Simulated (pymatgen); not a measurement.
# X-ray powder lines of CrAg₂O₄

CrAg₂O₄ in the orthorhombic space group Pnma; a = 10.063 Å, b = 7.029 Å and c = 5.540 Å. What is shown is a simulation from the crystal structure: Cu Kα₁ radiation (1.5406 Å), from 5° to 45°, kinematic theory, B factors of 0.8 to 1.7 Å². Only the 25 strongest lines are included.

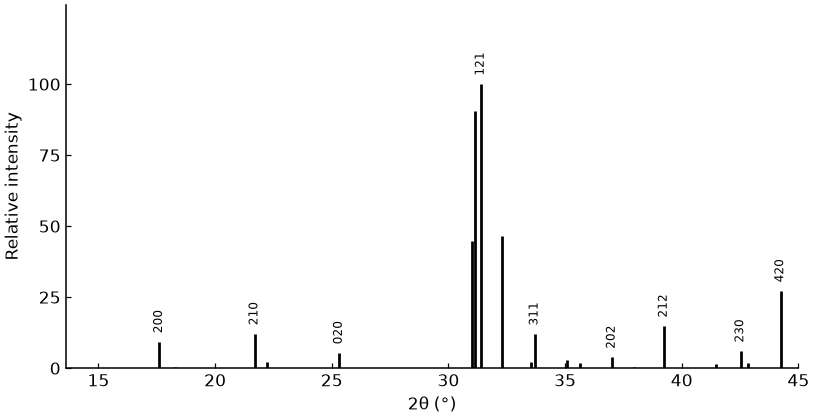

The highest line, (121), stands at 2θ = 31.40° (d = 2.846 Å). The next strongest, (301) at 31.14°, reaches 91 % of it. The first line, (200) at 17.61°, comes from the widest-spaced planes that reflect noticeably, 5.032 Å apart. Five lines reach a fifth of the strongest: (220), (301), (121), (002) and (420).

Run time: 1.2 s on 1 thread of Arm Neoverse V2, shared host (pymatgen, X-ray powder pattern, CrAg2O4).
